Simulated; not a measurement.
**ZrH3: single points about a listed cell**

A set of self-consistent runs on ZrH3 under moves of single atoms, further strains and shifts, to map its energy surface near the listed cell.

Program: an electronic-structure code. Level of theory: DFT PBEsol, scalar-relativistic, plane waves, PAW. These are calculated values, not measurements.

**1. The system as given**

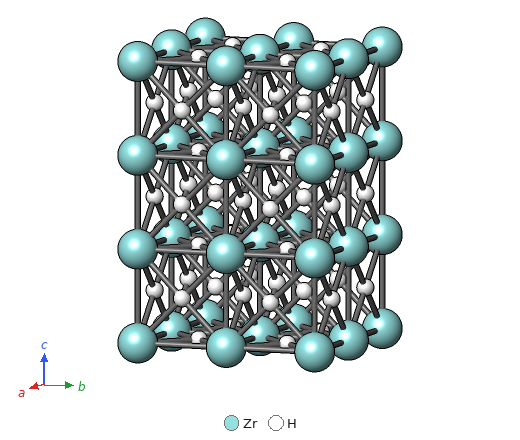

The starting structure, seen slightly off an axis (zirconium light teal, hydrogen white). 2×2×3 cells are drawn. Atoms on the faces are drawn again on the opposite ones.

Structure file:

```xyz
4
Lattice="3.1260 0.0000 0.0000 0.0000 3.1260 0.0000 0.0000 0.0000 3.1260" Properties=species:S:1:pos:R:3 pbc="T T T"
Zr    0.0000    3.1260    0.0000
H     0.0000    1.5630    1.5630
H     1.5630    3.1260    1.5630
H     1.5630    1.5630    0.0000
```

The structure comes from the Materials Project (structure only).

**2. A change within a subgroup**

Against the listed cell: strain xx, yy, zz, yz, xz, xy = -1.3, +7.7, -1.3, +0.0, +0.0, +0.0 %; atoms moved by 0.06 Å root mean square, at most 0.09 Å.

Input file input.yaml:

```yaml
crystal:
  lattice:
    - [3.0850243814, 0.0, 0.0]
    - [0.0, 3.3663678014, 0.0]
    - [0.0, 0.0, 3.0850243814]
  atoms:
    - { symbol: Zr, position: [0.0, -0.0246128225, 0.0] }
    - { symbol: H, position: [0.0, 0.4976697315, 0.5] }
    - { symbol: H, position: [0.5, 0.0292733595, 0.5] }
    - { symbol: H, position: [0.5, 0.4976697315, 0.0] }
basis:
  ecutwfc: 420
kpoints:
  mp_grid: { grid: [12, 12, 12] }
hamiltonian:
  xc: pbesol
scf:
  occupations: { method: gaussian, width: 0.1 }
output:
  forces: true
  stress: true
  eigenvalues: true
```

Command:

```console
$ dft run input.yaml --threads 1 --pin off --max-ram 1331MiB --backend cpu --events-out ev --progress --plain --runs-dir out
```

Output (excerpt; [...] marks lines left out):

```text
Warning: RAYON_NUM_THREADS=1 ignored (pool sized by the plan → 1); use --threads N
[...]
Pseudopotentials: kind: paw
Pseudopotential: Zr, paw, valence charge 12, recommended cutoff 420 eV (normal), Zr.paw
Pseudopotential: H, paw, valence charge 1, recommended cutoff 420 eV (normal), H.paw
Functional definition: PBEsol
[...]
Crystal: 4 atoms, lattice volume = 32.039 Å³
Basis set: ecut = 420 eV, 643 PW (Γ), exchange–correlation on 48×48×48 points (8 copies of the dense FFT grid, shifted against one another)
Bands: 12, of which v1, the nominal top of the filled ones, is band 8 counted from 1 (7 counted from 0)
Symmetry: 8 space group operations
Space group: P4mm (ITA 99), of the structure as read, at distance tolerance 3.2e-5 Å
k-points: 196 of 1728 (time reversal used)
[...]
SCF iter   1: F=—  HF=-4176.804110 eV  |F-HF|=—  |Δ(HF+E_count)|=         —  Δρ=1.21e-2  dr2=3.98e-2  ethr=1.77e-3  ⟨swp⟩=5.0  Hψ=11797  notcnv=0
[...]
SCF iter   6: F=-4176.791980 eV  HF=-4176.791980 eV  |F-HF|=2.24e-9  |Δ(HF+E_count)|=   1.54e-7  Δρ=8.99e-6  dr2=1.16e-8  ethr=6.67e-10  ⟨swp⟩=6.2  Hψ=11020  notcnv=0
[...]
SCF converged after 6 iterations
Free energy (F): -4176.791980 eV
[...]
E sigma→0 (E₀):  -4176.789504 eV
Entropy (-TS):   -0.004954 eV (-1.238 meV/atom)
Fermi energy:    11.080862 eV
[...]
--- Forces (eV/Å), atoms counted from 1 ---
  atom   1  Zr     0.00000000     0.18319538     0.00000000
  atom   2  H     -0.00000000     0.05557941     0.00000000
  atom   3  H      0.00000000    -0.29432726     0.00000000
  atom   4  H      0.00000000     0.05557941     0.00000000
[...]
--- Stress (GPa, compression-positive) ---
       -3.367595      -0.000000       0.000000
       -0.000000     -20.148442       0.000000
        0.000000       0.000000      -3.367595
  P = ⅓ Tr σ = -8.9612 GPa (-89.612 kbar)
--- Band table (eV; the first three rows and the last of 196) ---
  k-point 0: bands = ["-38.1836", "-16.1104", "-15.8621", "-15.8621", "1.1879", "6.6617", "7.5617", "14.4365", "14.4365", "14.9888", "16.1343", "16.3407"]
[...]
```

Wall time 16 s (1 thread of an x86-64 CPU, shared host); peak memory 0.4 GiB.

**3. One atom moved**

What differs from the listed cell: atom 2 (H) moved by 0.04 Å.

Input file input.yaml:

```yaml
crystal:
  lattice:
    - [3.126038, 0.0, 0.0]
    - [0.0, 3.126038, 0.0]
    - [0.0, 0.0, 3.126038]
  atoms:
    - { symbol: Zr, position: [0.0, 0.0, 0.0] }
    - { symbol: H, position: [0.0, 0.5143952185, 0.5] }
    - { symbol: H, position: [0.5, 0.0, 0.5] }
    - { symbol: H, position: [0.5, 0.5, 0.0] }
basis:
  ecutwfc: 420
kpoints:
  mp_grid: { grid: [12, 12, 12] }
hamiltonian:
  xc: pbesol
scf:
  occupations: { method: gaussian, width: 0.1 }
output:
  forces: true
  stress: true
  eigenvalues: true
  populations: true
  write_density: true
  write_potential: true
  elf: true
  volumetric_format: npy
```

Command:

```console
$ dft run input.yaml --threads 1 --pin off --max-ram 1331MiB --backend cpu --events-out ev --progress --plain --runs-dir out
```

Output:

```text
Warning: RAYON_NUM_THREADS=1 ignored (pool sized by the plan → 1); use --threads N
Engine: dft, x86_64-unknown-linux-gnu
[... 4 set-up lines as earlier in the session ...]
  exchange = pbesol_x
  correlation = pbesol_c
Crystal: 4 atoms, lattice volume = 30.548 Å³
Basis set: ecut = 420 eV, 619 PW (Γ), exchange–correlation on 48×48×48 points (8 copies of the dense FFT grid, shifted against one another)
Bands: 12, of which v1, the nominal top of the filled ones, is band 8 counted from 1 (7 counted from 0)
Symmetry: 4 space group operations
Space group: Pmm2 (ITA 25), of the structure as read, at distance tolerance 3.1e-5 Å
k-points: 343 of 1728 (time reversal used)
Non-local potential: Zr, projectors of the file, l = 0: 3, l = 1: 2, l = 2: 2, l = 3: 2
Non-local potential: H, projectors of the file, l = 0: 2, l = 1: 1
PAW form: soft (Blöchl's): semilocal exchange-correlation on the pseudo side does not see the compensation charge
PAW frozen core: Zr, regenerated for the run's functional, and the local potential with it (the file was generated under x = pbe(κ = 0.804, μ = 0.2195149727645171), c = pbe(β = 0.06672455060314922))
PAW one-centre angular grid: Zr, 590 points (default); XC on 64 Gauss nodes
PAW one-centre angular grid: H, 110 points (default); XC on 64 Gauss nodes
Initial density: superposition of atomic densities (neutral atoms: chi_scale 0, normalization atom), corrected by the library's trained network
Initial wavefunctions: pseudopotential atomic-orbital guess
Functional: x = pbesol(κ = 0.804, μ = 0.12345679012345678), c = pbesol(β = 0.046)
SCF iter   1: F=—  HF=-4176.993025 eV  |F-HF|=—  |Δ(HF+E_count)|=         —  Δρ=1.07e-2  dr2=2.33e-2  ethr=1.77e-3  ⟨swp⟩=5.0  Hψ=20782  notcnv=0
preconditioner: auto → none  [metal: Δε(μ)=0.039 eV  Ē_g=7.878 eV  σ=0.100 eV  W_gap=0.21  n_scr=6 (ndim 8)  ℏωp=17.8 eV  f_vac=0.000  D(μ)=1.13/eV (n_scr^D=6)  sad-step TF]
SCF iter   2: F=—  HF=-4176.987879 eV  |F-HF|=—  |Δ(HF+E_count)|=   5.15e-3  Δρ=5.58e-3  dr2=6.58e-3  ethr=1.55e-4  ⟨swp⟩=1.0  Hψ=6860  notcnv=0
SCF iter   3: F=—  HF=-4176.986092 eV  |F-HF|=—  |Δ(HF+E_count)|=   1.79e-3  Δρ=3.90e-4  dr2=5.46e-5  ethr=4.39e-5  ⟨swp⟩=2.1  Hψ=4998  notcnv=0
SCF iter   4: F=—  HF=-4176.986088 eV  |F-HF|=—  |Δ(HF+E_count)|=   4.90e-6  Δρ=1.71e-4  dr2=8.23e-6  ethr=3.64e-7  ⟨swp⟩=2.0  Hψ=5263  notcnv=0
SCF iter   5: F=—  HF=-4176.986085 eV  |F-HF|=—  |Δ(HF+E_count)|=   2.27e-6  Δρ=3.78e-5  dr2=2.69e-7  ethr=5.49e-8  ⟨swp⟩=2.5  Hψ=5967  notcnv=0
SCF iter   6: F=-4176.986085 eV  HF=-4176.986085 eV  |F-HF|=1.56e-10  |Δ(HF+E_count)|=   3.72e-8  Δρ=4.14e-6  dr2=1.95e-9  ethr=6.67e-10  ⟨swp⟩=9.1  Hψ=22600  notcnv=0
SCF 1 converged in 6 iterations: F = -4176.986085 eV  dr2 = 1.95e-9
SCF converged after 6 iterations
Free energy (F): -4176.986085 eV
Harris-Foulkes:  -4176.986085 eV  (|F-HF|=1.56e-10)
Internal energy: -4176.980371 eV  (E = F + TS)
E sigma→0 (E₀):  -4176.983228 eV
Entropy (-TS):   -0.005714 eV (-1.429 meV/atom)
Fermi energy:    11.706780 eV
--- Per-component energies (eV) ---
  E_band       = -116.325337
  E_kinetic    = 374.400872
  E_local      = -697.318395  (includes V_loc(G=0)·N_el)
  E_nonlocal   = 84.701192
  E_hartree    = 215.742550
  E_xc         = -188.280160
  E_vxc        = -226.682107  (∫ρ·V_xc dr)
  E_paw        = -2901.175152  (= ΣΔE_a)
  E_vpaw       = -82.909375  (= ΣTr[D̂ρ^β])
  E_aug_tail   = -0.003073  (compensation charges beyond the density's cutoff)
  E_ewald      = -1065.213925
  E_core_change = 0.165720  (= ΣΔE_core)
  E_smearing   = -0.005714  (= −TS)
  E_closure    = -0.000000  (closes the sum)
  Σ components = -4176.986085   (vs F -4176.986085, Δ=0.00e0)
--- Forces (eV/Å), atoms counted from 1 ---
  atom   1  Zr     0.00000000     0.08314901     0.00000000
  atom   2  H      0.00000000    -0.11955263     0.00000000
  atom   3  H      0.00000000     0.02599905     0.00000000
  atom   4  H      0.00000000     0.01040420     0.00000000
  max |Σ_I F_I| component: 3.79e-7 eV/Å
--- Stress (GPa, compression-positive) ---
       -4.581656       0.000000       0.000000
        0.000000      -4.477458       0.000000
        0.000000       0.000000      -4.488202
  P = ⅓ Tr σ = -4.5158 GPa (-45.158 kbar)
--- Band table (eV; the first three rows and the last of 343) ---
  k-point 0: bands = ["-37.4148", "-15.1631", "-15.1628", "-15.1626", "1.5859", "7.6057", "7.6136", "15.4672", "15.4685", "15.4689", "17.6731", "17.6849"]
  k-point 1: bands = ["-37.4102", "-15.2169", "-15.1584", "-15.1582", "1.7213", "7.6305", "7.7061", "15.1452", "15.1504", "15.4863", "17.2675", "17.2982"]
  k-point 2: bands = ["-37.3976", "-15.3611", "-15.1464", "-15.1461", "2.1109", "7.6373", "7.9835", "14.4490", "14.4602", "15.5341", "16.2519", "16.6411"]
  k-point 342: bands = ["-37.2156", "-15.6686", "-15.6678", "-15.6673", "5.9064", "5.9078", "5.9080", "15.2536", "17.3106", "17.3122", "17.7451", "17.7686"]
--- Löwdin populations: 4 sites ---
  site symbol       q [e]
     0     Zr     11.5510
     1      H      1.1363
     2      H      1.1366
     3      H      1.1367
  spilling = 0.002631 (of n_electrons = 15.000000)
```

Run time: 35 s. Hardware: 1 thread of an x86-64 CPU, shared host; peak memory 0.45 GiB.

Site by site:

```csv
atom,Löwdin electrons
Zr1,11.55
H2,1.14
H3,1.14
H4,1.14
```

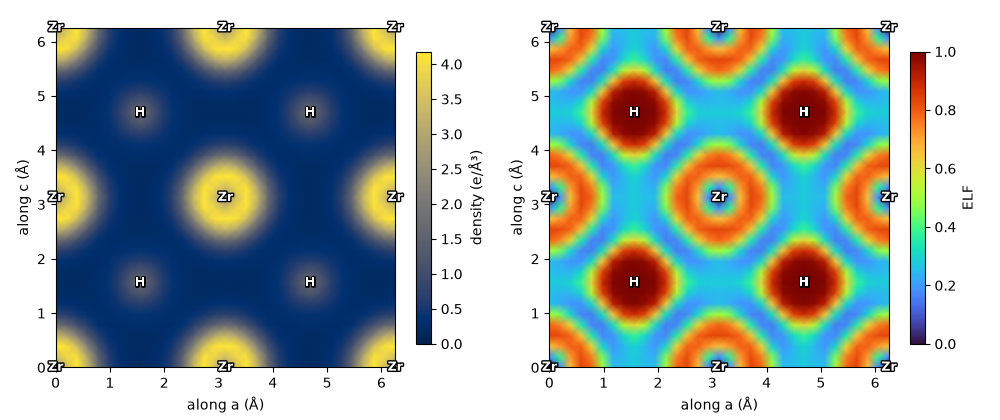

Density (left) and ELF (right) in a lattice plane of the grid's cell (edges 3.13 and 3.13 Å, at 0.000 of the third edge), which holds Zr and H. Only atoms in the plane are labelled. Both are smooth fields of the valence electrons: close to the nuclei they are not physical.

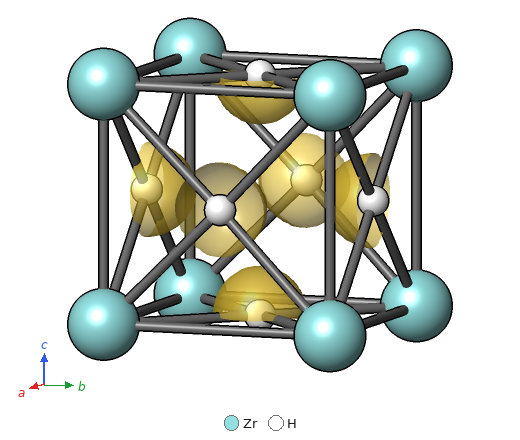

Surface of ELF = 0.85, drawn in one cell.

The highest ELF values outside the cores: 1.00 at H.

**4. One atom moved**

Against the listed cell: atom 1 (Zr) moved by 0.09 Å.

Changes to input.yaml since step 3:

```diff
@@ -6,4 +6,4 @@
   atoms:
-    - { symbol: Zr, position: [0.0, 0.0, 0.0] }
-    - { symbol: H, position: [0.0, 0.5143952185, 0.5] }
+    - { symbol: Zr, position: [0.0, 0.0, 0.028790437] }
+    - { symbol: H, position: [0.0, 0.5, 0.5] }
     - { symbol: H, position: [0.5, 0.0, 0.5] }
@@ -23,5 +23 @@
   populations: true
-  write_density: true
-  write_potential: true
-  elf: true
-  volumetric_format: npy
```

Command:

```console
$ dft run input.yaml --threads 1 --pin off --max-ram 1331MiB --backend cpu --events-out ev --progress --plain --runs-dir out
```

Output (excerpt; [...] marks lines left out):

```text
Warning: RAYON_NUM_THREADS=1 ignored (pool sized by the plan → 1); use --threads N
[...]
[... 4 set-up lines as earlier in the session ...]
[...]
Crystal: 4 atoms, lattice volume = 30.548 Å³
Basis set: ecut = 420 eV, 619 PW (Γ), exchange–correlation on 48×48×48 points (8 copies of the dense FFT grid, shifted against one another)
Bands: 12, of which v1, the nominal top of the filled ones, is band 8 counted from 1 (7 counted from 0)
[... 1 set-up line as earlier in the session ...]
Space group: P4mm (ITA 99), of the structure as read, at distance tolerance 3.1e-5 Å
k-points: 196 of 1728 (time reversal used)
[...]
Free energy (F): -4176.967766 eV
[...]
E sigma→0 (E₀):  -4176.964830 eV
Entropy (-TS):   -0.005871 eV (-1.468 meV/atom)
Fermi energy:    11.697700 eV
[...]
--- Forces (eV/Å), atoms counted from 1 ---
  atom   1  Zr     0.00000000     0.00000000    -0.46730022
  atom   2  H      0.00000000     0.00000000     0.16684471
  atom   3  H     -0.00000000     0.00000000     0.16684471
  atom   4  H     -0.00000000     0.00000000     0.13361169
[...]
--- Stress (GPa, compression-positive) ---
       -4.377486       0.000000      -0.000000
        0.000000      -4.377486       0.000000
       -0.000000       0.000000      -3.660181
  P = ⅓ Tr σ = -4.1384 GPa (-41.384 kbar)
--- Band table (eV; the first three rows and the last of 196) ---
  k-point 0: bands = ["-37.4125", "-15.1630", "-15.1630", "-15.1599", "1.5907", "7.5812", "7.6429", "15.4610", "15.4610", "15.4680", "17.4011", "17.7225"]
[...]
--- Löwdin populations: 4 sites ---
  site symbol       q [e]
     0     Zr     11.5509
     1      H      1.1361
     2      H      1.1361
     3      H      1.1374
  spilling = 0.002631 (of n_electrons = 15.000000)
```

Wall time 21 s (1 thread of an x86-64 CPU, shared host); peak memory 0.38 GiB.

Site by site:

```csv
atom,Löwdin electrons
Zr1,11.55
H2,1.14
H3,1.14
H4,1.14
```

**5. A distortion that keeps the symmetry**

Against the listed cell: strain xx, yy, zz, yz, xz, xy = +0.1, +0.1, +0.1, +0.0, +0.0, +0.0 %.

Input file input.yaml:

```yaml
crystal:
  lattice:
    - [3.1305082343, 0.0, 0.0]
    - [0.0, 3.1305082343, 0.0]
    - [0.0, 0.0, 3.1305082343]
  atoms:
    - { symbol: Zr, position: [0.0, 0.0, 0.0] }
    - { symbol: H, position: [0.0, 0.5, 0.5] }
    - { symbol: H, position: [0.5, 0.0, 0.5] }
    - { symbol: H, position: [0.5, 0.5, 0.0] }
basis:
  ecutwfc: 420
kpoints:
  mp_grid: { grid: [14, 14, 14] }
hamiltonian:
  xc: pbesol
scf:
  occupations: { method: gaussian, width: 0.1 }
output:
  forces: true
  stress: true
  eigenvalues: true
```

Command:

```console
$ dft run input.yaml --threads 1 --pin off --max-ram 1331MiB --backend cpu --events-out ev --progress --plain --runs-dir out
```

Output (excerpt; [...] marks lines left out):

```text
Warning: RAYON_NUM_THREADS=1 ignored (pool sized by the plan → 1); use --threads N
[...]
[... 4 set-up lines as earlier in the session ...]
[...]
Crystal: 4 atoms, lattice volume = 30.679 Å³
Basis set: ecut = 420 eV, 619 PW (Γ), exchange–correlation on 48×48×48 points (8 copies of the dense FFT grid, shifted against one another)
Bands: 12, of which v1, the nominal top of the filled ones, is band 8 counted from 1 (7 counted from 0)
Symmetry: 48 space group operations
Space group: Pm-3m (ITA 221), of the structure as read, at distance tolerance 3.1e-5 Å
k-points: 120 of 2744
[...]
SCF iter   1: F=—  HF=-4176.990283 eV  |F-HF|=—  |Δ(HF+E_count)|=         —  Δρ=1.05e-2  dr2=2.26e-2  ethr=1.77e-3  ⟨swp⟩=5.0  Hψ=7255  notcnv=0
[...]
SCF iter   6: F=-4176.983483 eV  HF=-4176.983483 eV  |F-HF|=3.91e-10  |Δ(HF+E_count)|=   5.68e-9  Δρ=3.09e-6  dr2=7.26e-10  ethr=6.67e-10  ⟨swp⟩=5.2  Hψ=4919  notcnv=0
[...]
SCF converged after 6 iterations
Free energy (F): -4176.983483 eV
[...]
E sigma→0 (E₀):  -4176.981778 eV
Entropy (-TS):   -0.003409 eV (-0.852 meV/atom)
Fermi energy:    11.730183 eV
[...]
--- Forces (eV/Å), atoms counted from 1 ---
  atom   1  Zr    -0.00000000    -0.00000000    -0.00000000
  atom   2  H      0.00000000    -0.00000000     0.00000000
  atom   3  H     -0.00000000    -0.00000000     0.00000000
  atom   4  H      0.00000000     0.00000000    -0.00000000
[...]
--- Stress (GPa, compression-positive) ---
       -5.257393       0.000000       0.000000
        0.000000      -5.257393       0.000000
        0.000000       0.000000      -5.257393
  P = ⅓ Tr σ = -5.2574 GPa (-52.574 kbar)
--- Band table (eV; the first three rows and the last of 120) ---
  k-point 0: bands = ["-37.4874", "-15.2379", "-15.2379", "-15.2379", "1.5501", "7.5652", "7.5652", "15.3860", "15.3860", "15.3860", "17.5969", "17.5969"]
[...]
```

Wall time 7.4 s (1 thread of an x86-64 CPU, shared host); peak memory 0.35 GiB.

**6. All points side by side**

```
step                                  case  energy (meV/atom)  pressure (GPa)  largest force (eV/Å)  gap on the mesh (eV)
   2            a change within a subgroup               +0.0            -9.0                  0.29                  0.00
   3                        one atom moved              -48.4            -4.5                  0.12                  0.00
   4                        one atom moved              -43.8            -4.1                  0.47                  0.00
   5  a distortion that keeps the symmetry             -48.1*            -5.3                  0.00                  0.00
```

Energies are counted from step 2, with the smearing taken to zero; a star marks another k mesh, which can shift energies by itself, so starred rows don't rank against the others. A gap of 0.00 means none on the mesh at this level.

Among the distorted cells of the listed formula and level the largest force, 0.47 eV/Å, acts on Zr1 in step 4. The distorted cells of the listed formula and level show no gap on the mesh.
